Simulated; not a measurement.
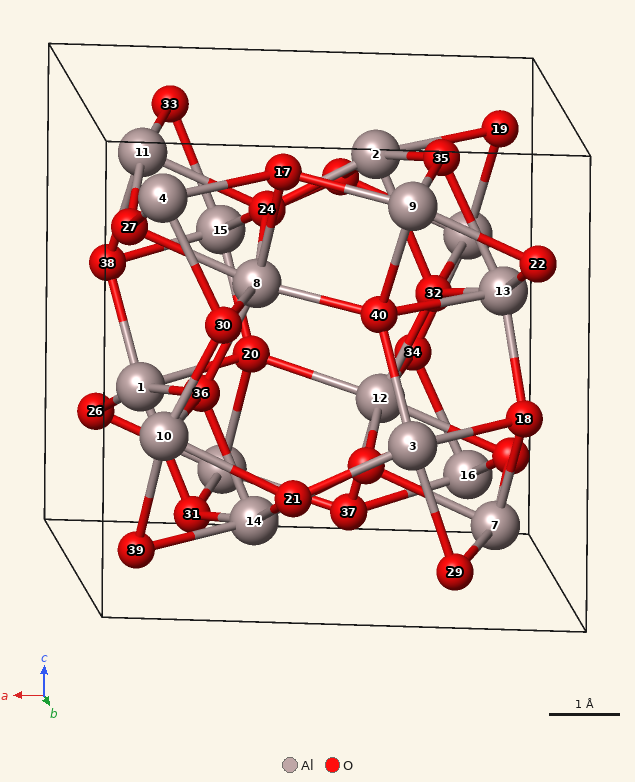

**Figure 1.** The input geometry (ball-and-stick view of the cell of the calculation, seen at an oblique angle; atoms are numbered from 1 in the order of the input). Near neighbours in the crystal (not all of them lie inside the picture): Al has 6 O at 1.73 to 2.18 Å; O has 4 Al at 1.73 to 2.18 Å.

## Geometry relaxation, with input and output: Al$_{2}$O$_{3}$ (part 1 of 3)

The run: geometry relaxation of Al$_{2}$O$_{3}$ (P1, 40 atoms in the cell). Method and program: DFT PBE, scalar-relativistic, plane waves, PAW, no spin polarisation.

The structure derives from a Materials Project entry. It belongs to a series of runs on one base structure; here: the perfect supercell shaken and relaxed. Figures and captions count atoms from 1; the log counts them from 0 in places.

**Input file**
```yaml
crystal:
  lattice:
    - [4.8085977694, 2.7762452166, -4.3749119519]
    - [0.0, -5.5524904332, -4.3749119519]
    - [-4.8085977694, 2.7762452166, -4.3749119519]
  atoms:
    - { symbol: Al, position: [0.8466274887, 0.354142698, 0.3561986285] }
    - { symbol: Al, position: [0.3648898362, 0.3520968275, 0.8591330582] }
    - { symbol: Al, position: [0.3454013741, 0.8613970161, 0.3519345267] }
    - { symbol: Al, position: [0.8644422673, 0.8521495969, 0.8545705206] }
    - { symbol: Al, position: [0.6519457719, 0.1460901726, 0.1465306975] }
    - { symbol: Al, position: [0.1487877941, 0.1479554354, 0.6546807913] }
    - { symbol: Al, position: [0.1476102472, 0.652704992, 0.1479179984] }
    - { symbol: Al, position: [0.6431603338, 0.641739017, 0.6390554242] }
    - { symbol: Al, position: [0.3482229668, 0.8531843882, 0.853535151] }
    - { symbol: Al, position: [0.8567311657, 0.8450936443, 0.3528546261] }
    - { symbol: Al, position: [0.8483018792, 0.3652509748, 0.8510618605] }
    - { symbol: Al, position: [0.3515215473, 0.3549097519, 0.3473090435] }
    - { symbol: Al, position: [0.1353364681, 0.6493819269, 0.6401855838] }
    - { symbol: Al, position: [0.6453313293, 0.6463149707, 0.1413722225] }
    - { symbol: Al, position: [0.6597455771, 0.1501042293, 0.6504212213] }
    - { symbol: Al, position: [0.1445711824, 0.1485653106, 0.1513208935] }
    - { symbol: O, position: [0.6043195929, 0.7531242345, 0.8968082987] }
    - { symbol: O, position: [0.1007698333, 0.741643994, 0.3917107702] }
    - { symbol: O, position: [0.0973053131, 0.2531993445, 0.900860856] }
    - { symbol: O, position: [0.6053395144, 0.2421655569, 0.4094210972] }
    - { symbol: O, position: [0.5955881401, 0.9014559305, 0.2412983497] }
    - { symbol: O, position: [0.0936670132, 0.8955381064, 0.7488511488] }
    - { symbol: O, position: [0.0870361679, 0.4025917165, 0.2441562559] }
    - { symbol: O, position: [0.5950052149, 0.4057959372, 0.7478126172] }
    - { symbol: O, position: [0.405360702, 0.0861115349, 0.7560731578] }
    - { symbol: O, position: [0.9075033904, 0.0952953454, 0.2495538678] }
    - { symbol: O, position: [0.9012852792, 0.5934810031, 0.7400566302] }
    - { symbol: O, position: [0.4081108417, 0.5918884564, 0.2528364483] }
    - { symbol: O, position: [0.2600347247, 0.8993004298, 0.0974668938] }
    - { symbol: O, position: [0.7433527079, 0.9068952639, 0.6025107855] }
    - { symbol: O, position: [0.7443938924, 0.4103396275, 0.1026561908] }
    - { symbol: O, position: [0.2490558036, 0.4050512206, 0.5816046365] }
    - { symbol: O, position: [0.7595128174, 0.094367344, 0.8999691114] }
    - { symbol: O, position: [0.2542589395, 0.0983198705, 0.3948134601] }
    - { symbol: O, position: [0.258361445, 0.5928453423, 0.9053748852] }
    - { symbol: O, position: [0.7499664181, 0.5943725601, 0.3949828123] }
    - { symbol: O, position: [0.4031490955, 0.2582775445, 0.0872254928] }
    - { symbol: O, position: [0.9045413594, 0.250836989, 0.5942822404] }
    - { symbol: O, position: [0.9011858377, 0.7563478614, 0.0942860105] }
    - { symbol: O, position: [0.4037323587, 0.7535875516, 0.6039073907] }
basis:
  ecutwfc: 420
  xc_grid: 2
kpoints:
  mp_grid: { grid: [2, 2, 2], shift: [0.5, 0.5, 0.5] }
hamiltonian:
  xc: pbe
scf:
  occupations: { method: gaussian, width: 0.02 }
output:
  forces: true
  stress: false
  eigenvalues: true
relax:
  adjacent_minimum: "off"
  f_tol: 0.03
  max_steps: 25
```

Machine: 8 threads of Arm Neoverse V2, 24 GiB of memory available, shared host.

Command:
```bash
dft run input.yaml --threads 8 --pin off --max-ram 16384MiB --backend cpu --events-out ev --progress --plain --runs-dir out
```

**The program's output**
```
Engine: dft, aarch64-unknown-linux-gnu
Pseudopotentials: kind: paw
Pseudopotential: Al, paw, valence charge 3, recommended cutoff 420 eV (normal), Al.paw
Pseudopotential: O, paw, valence charge 6, recommended cutoff 420 eV (normal), O.paw
Functional definition: PBE
  parameter kappa = 0.804
  parameter beta = 0.06672455060314922
  exchange = pbe_x(kappa = kappa, mu = beta*pi^2/3)
  correlation = pbe_c(beta = beta)
Crystal: 40 atoms, lattice volume = 350.426 Å³
Basis set: ecut = 420 eV, 6831 PW (Γ), exchange–correlation on 96×96×96 points (8 copies of the dense FFT grid, shifted against one another)
Bands: 136, of which v1, the nominal top of the filled ones, is band 96 counted from 1 (95 counted from 0)
Symmetry: 1 space group operations
Space group: P1 (ITA 1), of the structure as read, at distance tolerance 7.1e-5 Å
k-points: 4 of 8 (time reversal used)
Non-local potential: Al, projectors of the file, l = 0: 2, l = 1: 2, l = 2: 1
Non-local potential: O, projectors of the file, l = 0: 2, l = 1: 2, l = 2: 1
PAW form: soft (Blöchl's): semilocal exchange-correlation on the pseudo side does not see the compensation charge
PAW one-centre angular grid: Al, 110 points (default); XC on 64 Gauss nodes
PAW one-centre angular grid: O, 110 points (default); XC on 64 Gauss nodes
Initial density: superposition of atomic densities (neutral atoms: chi_scale 0, normalization atom), corrected by the library's trained network
Initial wavefunctions: pseudopotential atomic-orbital guess
Functional: x = pbe(κ = 0.804, μ = 0.2195149727645171), c = pbe(β = 0.06672455060314922)
SCF iter   1: F=—  HF=-22276.709634 eV  |F-HF|=—  |Δ(HF+E_count)|=         —  Δρ=1.74e-3  dr2=5.62e-3  ethr=1.77e-3  ⟨swp⟩=7.0  Hψ=2611  notcnv=0  defer=52
preconditioner: auto → Resta (q_TF=auto, 2.468 Å⁻¹)  ε∞=3.6  [insulator: Δε(μ)=6.586 eV  Ē_g=17.115 eV  σ=0.020 eV  W_gap=1.00  n_scr=86 (ndim 8)  ℏωp=27.5 eV  f_vac=0.000  D(μ)=0.00/eV (n_scr^D=0)  ε∞_Penn≈3.6]
SCF iter   2: F=—  HF=-22276.715453 eV  |F-HF|=—  |Δ(HF+E_count)|=   5.82e-3  Δρ=9.31e-4  dr2=1.43e-3  ethr=2.93e-6  ⟨swp⟩=2.0  Hψ=1032  notcnv=0  defer=140
SCF iter   3: F=—  HF=-22276.717955 eV  |F-HF|=—  |Δ(HF+E_count)|=   2.50e-3  Δρ=2.56e-4  dr2=1.78e-4  ethr=7.45e-7  ⟨swp⟩=2.0  Hψ=706  notcnv=0  defer=140
iter 4 did not close the SCF: its close was put off for the readings that it lacked (scf_convergence_deferred on its scf_iter line)
SCF iter   4: F=-22276.718017 eV  HF=-22276.718017 eV  |F-HF|=7.03e-7  |Δ(HF+E_count)|=   6.27e-5  Δρ=7.96e-5  dr2=1.43e-5  ethr=9.26e-8  ⟨swp⟩=2.0  Hψ=711  notcnv=0  defer=140
iter 5 did not close the SCF: its close was put off for the readings that it lacked (scf_convergence_deferred on its scf_iter line)
SCF iter   5: F=-22276.718020 eV  HF=-22276.718020 eV  |F-HF|=3.02e-7  |Δ(HF+E_count)|=   2.61e-6  Δρ=2.47e-5  dr2=1.52e-6  ethr=7.42e-9  ⟨swp⟩=2.0  Hψ=714  notcnv=0  defer=140
SCF iter   6: F=-22276.718021 eV  HF=-22276.718021 eV  |F-HF|=5.96e-8  |Δ(HF+E_count)|=   7.16e-7  Δρ=7.58e-6  dr2=1.41e-7  ethr=7.91e-10  ⟨swp⟩=13.0  Hψ=2783  notcnv=0
SCF 1 converged in 6 iterations: F = -22276.718021 eV  dr2 = 1.41e-7
  greatest PAW one-centre occupation: 0.861 electrons in one spin orbital (limit 2), on the O atom at site 26 (counted from 0), in its partial waves of l = 0
relax step   1: F+E_penalty+E_count = -22276.71802060 eV  Δ(F+E_penalty+E_count) = +0.000e0 eV  max|allowed force component| = 2.209e0 eV/Å  Δτ_max = 0.0000 Å  (6 SCF iters, dr2 threshold 2.25e-5 eV, accepted)
Initial density: handed on by an earlier stage of this run
Initial wavefunctions: those handed on with the density
iter 1 solved again at ethr=8.37e-5 eV; its pass at ethr=3.10e-3 eV (dr2=1.61e-1 eV) is discarded
SCF iter   1: F=—  HF=-22277.874277 eV  |F-HF|=—  |Δ(HF+E_count)|=         —  Δρ=6.49e-3  dr2=1.63e-1  ethr=8.37e-5  ⟨swp⟩=1.8  Hψ=1687  notcnv=0  defer=140
preconditioner: auto → Resta (q_TF=auto, 2.468 Å⁻¹)  ε∞=3.6  [insulator: Δε(μ)=6.827 eV  Ē_g=17.199 eV  σ=0.020 eV  W_gap=1.00  n_scr=86 (ndim 8)  ℏωp=27.5 eV  f_vac=0.000  D(μ)=0.00/eV (n_scr^D=0)  ε∞_Penn≈3.6]
SCF iter   2: F=—  HF=-22277.830114 eV  |F-HF|=—  |Δ(HF+E_count)|=   4.42e-2  Δρ=3.24e-3  dr2=4.38e-2  ethr=8.37e-5  ⟨swp⟩=3.8  Hψ=718  notcnv=0  defer=140
SCF iter   3: F=—  HF=-22277.816498 eV  |F-HF|=—  |Δ(HF+E_count)|=   1.36e-2  Δρ=1.10e-3  dr2=3.15e-3  ethr=2.28e-5  ⟨swp⟩=3.0  Hψ=728  notcnv=0  defer=140
SCF iter   4: F=—  HF=-22277.815785 eV  |F-HF|=—  |Δ(HF+E_count)|=   7.12e-4  Δρ=3.07e-4  dr2=3.45e-4  ethr=1.64e-6  ⟨swp⟩=2.0  Hψ=847  notcnv=0  defer=140
SCF iter   5: F=-22277.815729 eV  HF=-22277.815735 eV  |F-HF|=5.46e-6  |Δ(HF+E_count)|=   5.05e-5  Δρ=6.45e-5  dr2=1.84e-5  ethr=5.21e-8  ⟨swp⟩=15.0  Hψ=3303  notcnv=0
SCF 2 converged in 5 iterations: F = -22277.815729 eV  dr2 = 1.84e-5
  greatest PAW one-centre occupation: 0.860 electrons in one spin orbital (limit 2), on the O atom at site 26 (counted from 0), in its partial waves of l = 0
relax step   2: F+E_penalty+E_count = -22277.81572947 eV  Δ(F+E_penalty+E_count) = -1.098e0 eV  max|allowed force component| = 1.365e0 eV/Å  Δτ_max = 0.0695 Å  (5 SCF iters, dr2 threshold 1.00e-4 eV, accepted)
SCF iter   1: F=—  HF=-22278.533075 eV  |F-HF|=—  |Δ(HF+E_count)|=         —  Δρ=8.41e-3  dr2=2.59e-1  ethr=1.17e-3  ⟨swp⟩=4.0  Hψ=1278  notcnv=0  defer=140
preconditioner: auto → Resta (q_TF=auto, 2.468 Å⁻¹)  ε∞=3.5  [insulator: Δε(μ)=6.948 eV  Ē_g=17.236 eV  σ=0.020 eV  W_gap=1.00  n_scr=86 (ndim 8)  ℏωp=27.5 eV  f_vac=0.000  D(μ)=0.00/eV (n_scr^D=0)  ε∞_Penn≈3.5]
SCF iter   2: F=—  HF=-22278.455687 eV  |F-HF|=—  |Δ(HF+E_count)|=   7.74e-2  Δρ=4.26e-3  dr2=6.84e-2  ethr=1.35e-4  ⟨swp⟩=2.0  Hψ=648  notcnv=0  defer=140
SCF iter   3: F=—  HF=-22278.434978 eV  |F-HF|=—  |Δ(HF+E_count)|=   2.07e-2  Δρ=1.48e-3  dr2=5.15e-3  ethr=3.56e-5  ⟨swp⟩=3.0  Hψ=729  notcnv=0  defer=140
SCF iter   4: F=—  HF=-22278.433854 eV  |F-HF|=—  |Δ(HF+E_count)|=   1.12e-3  Δρ=4.17e-4  dr2=4.53e-4  ethr=2.68e-6  ⟨swp⟩=2.0  Hψ=759  notcnv=0  defer=140
SCF iter   5: F=-22278.433833 eV  HF=-22278.433846 eV  |F-HF|=1.33e-5  |Δ(HF+E_count)|=   7.89e-6  Δρ=9.62e-5  dr2=3.14e-5  ethr=5.21e-8  ⟨swp⟩=14.8  Hψ=3676  notcnv=0
SCF 3 converged in 5 iterations: F = -22278.433833 eV  dr2 = 3.14e-5
  greatest PAW one-centre occupation: 0.858 electrons in one spin orbital (limit 2), on the O atom at site 35 (counted from 0), in its partial waves of l = 0
relax step   3: F+E_penalty+E_count = -22278.43383266 eV  Δ(F+E_penalty+E_count) = -6.181e-1 eV  max|allowed force component| = 1.857e-2 eV/Å  Δτ_max = 0.1057 Å  (5 SCF iters, dr2 threshold 1.00e-4 eV, accepted)
iter 1 solved again at ethr=1.61e-8 eV; its pass at ethr=3.10e-3 eV (dr2=3.08e-5 eV) is discarded
SCF iter   1: F=—  HF=-22278.434443 eV  |F-HF|=—  |Δ(HF+E_count)|=         —  Δρ=9.50e-5  dr2=3.08e-5  ethr=1.61e-8  ⟨swp⟩=1.0  Hψ=1288  notcnv=0
preconditioner: auto → Resta (q_TF=auto, 2.468 Å⁻¹)  ε∞=3.5  [insulator: Δε(μ)=6.949 eV  Ē_g=17.229 eV  σ=0.020 eV  W_gap=1.00  n_scr=86 (ndim 8)  ℏωp=27.5 eV  f_vac=0.000  D(μ)=0.00/eV (n_scr^D=0)  ε∞_Penn≈3.5]
SCF iter   2: F=—  HF=-22278.433844 eV  |F-HF|=—  |Δ(HF+E_count)|=   5.99e-4  Δρ=4.17e-5  dr2=7.88e-6  ethr=1.60e-8  ⟨swp⟩=2.0  Hψ=692  notcnv=0
SCF iter   3: F=—  HF=-22278.433845 eV  |F-HF|=—  |Δ(HF+E_count)|=   9.83e-7  Δρ=2.26e-5  dr2=2.43e-6  ethr=4.11e-9  ⟨swp⟩=2.2  Hψ=710  notcnv=0
SCF iter   4: F=-22278.433845 eV  HF=-22278.433845 eV  |F-HF|=6.04e-8  |Δ(HF+E_count)|=   4.66e-7  Δρ=6.31e-6  dr2=9.39e-8  ethr=5.21e-11  ⟨swp⟩=6.5  Hψ=2568  notcnv=0
SCF 4 converged in 4 iterations: F = -22278.433845 eV  dr2 = 9.39e-8
  greatest PAW one-centre occupation: 0.858 electrons in one spin orbital (limit 2), on the O atom at site 31 (counted from 0), in its partial waves of l = 0
relax step   4: F+E_penalty+E_count = -22278.43384493 eV  Δ(F+E_penalty+E_count) = -1.227e-5 eV  max|allowed force component| = 1.923e-2 eV/Å  Δτ_max = 0.0000 Å  (4 SCF iters, accepted)
```

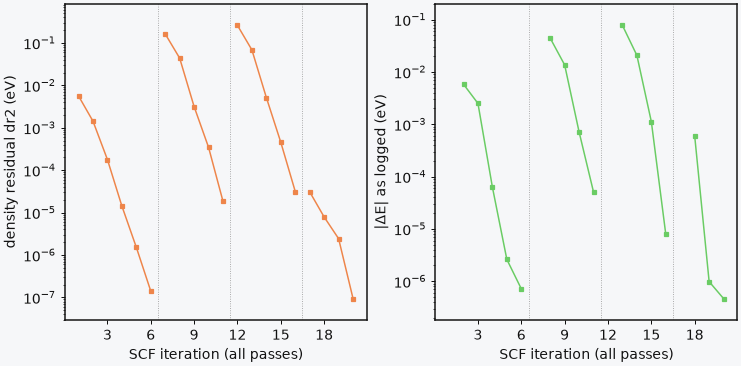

**Figure 2.** Convergence of the self-consistent field: density residual dr2 and size of the energy change against the SCF iteration. The dotted lines part the SCF passes of the relaxation: geometry steps, rejected trials and re-solves on a re-selected basis. The passes take 6, 5, 5 and 4 iterations.

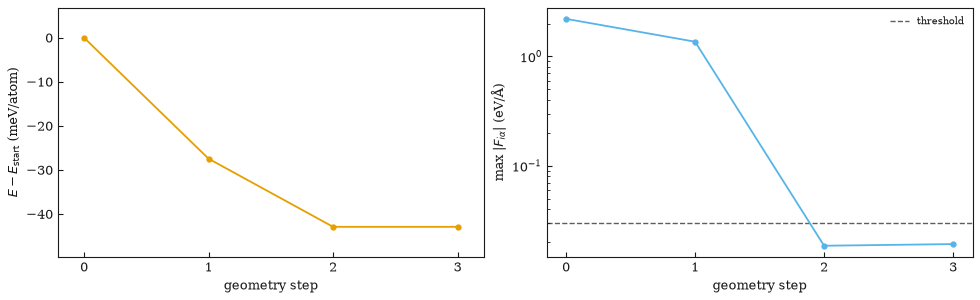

**Figure 3.** Progress of the relaxation, step by step (the first geometry is step 0 here and step 1 in the log).

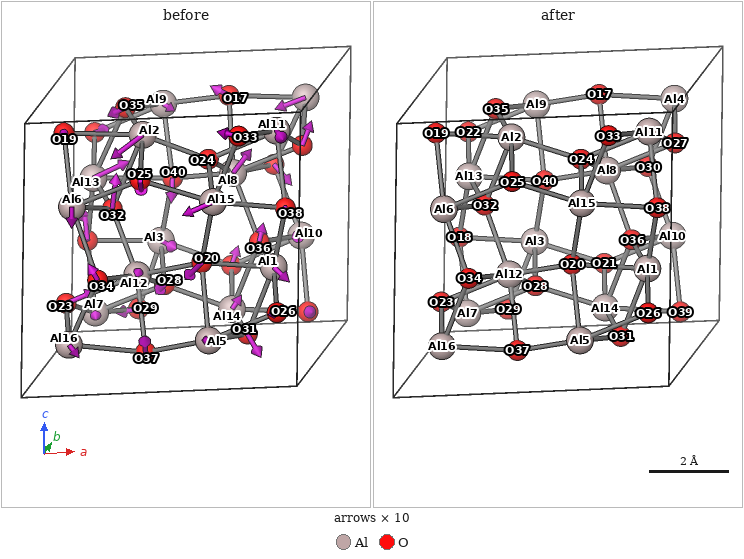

**Figure 4.** Before (left) and after (right) the relaxation, at one scale (ball-and-stick view of the cell of the calculation, seen slightly off an axis). The pink arrows give the displacements, magnified 10 times. The energy falls by 42.9 meV per atom in 3 geometry steps. The largest force component goes from 2.2 to 0.019 eV/Å. The largest moves, 0.11 Å, are those of Al2 and Al13. By element the largest moves are Al 0.11 Å, O 0.10 Å. The lattice vectors keep their values. Among the contacts that change: Al2–O32 2.178 → 1.993 Å, Al2–O37 1.730 → 1.874 Å, Al13–O35 2.124 → 1.990 Å, Al7–O18 1.876 → 1.991 Å. Among the angles that change: O18–Al3–O21 157.0° → 164.1°, Al3–O29–Al9 138.8° → 132.2°, Al10–O18–Al13 114.1° → 120.4°. The space group (tolerance 0.01 Å) goes from P1 (No. 1) to R-3c (No. 167). (Atoms are counted from 1 in the order of the input.)

The PBE relaxation behind this (40 atoms in its input) took 17 s (wall time) on 8 threads of Arm Neoverse V2. The machine was shared with other jobs. The program was a development build.
